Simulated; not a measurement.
# Energy cuts through the bands of monolayer Zn₂In₂S₅

A single sheet of Zn₂In₂S₅, cut from the crystal (space group R3m), with relaxed atoms (a = 3.850 Å in the plane). On the left, the states along lines of the zone; on the right, cuts at fixed wave vector, each scaled to its own maximum. Calculated with the r²SCAN functional (a plane-wave cutoff of 500 eV and 12 × 12 × 1 k-points). Zero is the Fermi level.

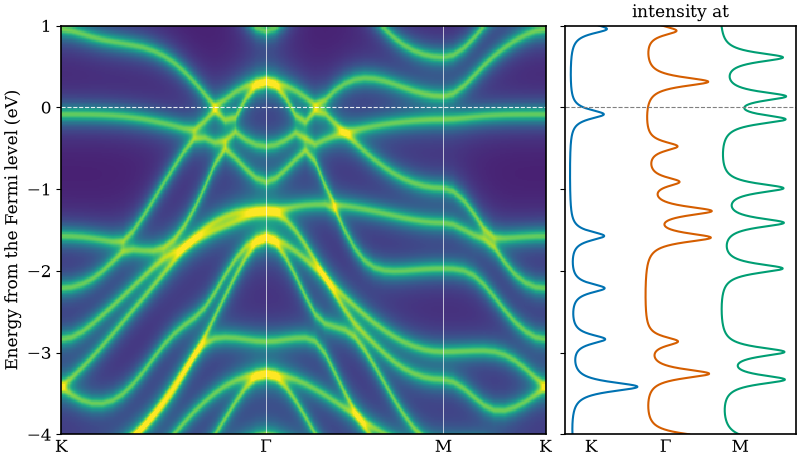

Bands cross the Fermi level on this path, so the sheet is a metal in this calculation. The layer is polar: the vacuum levels on its two sides differ by 3.8 eV, and that field shifts the states of one face against those of the other. Read downwards, the filled peaks at Γ begin at −0.48, −0.91, −1.27 and −1.59 eV.

For this picture levels are drawn 140 meV wide (full width at half height), and joined by number between the computed points, so a crossing can look like a narrow gap; bright means much weight. The map holds no matrix elements and no lifetime beyond the drawn width, so a measured spectrum would differ in brightness. Photoemission itself sees only the part below zero. Whether Zn₂In₂S₅ takes this crystal structure at room conditions isn't tested here. Counted by oxidation states this would be a semiconductor: r²SCAN makes gaps too small and may have closed this one, or nearly so. Spin–orbit coupling is left out; with In it would split and shift some states.

Run time: 68 s on 4 threads of Arm Neoverse V2, shared host (SCF, states at listed k-points, fields at the nuclei and DOS, r2SCAN, Zn2In2S5, 9 atoms, k-mesh 12×12×1, cutoff 500 eV).
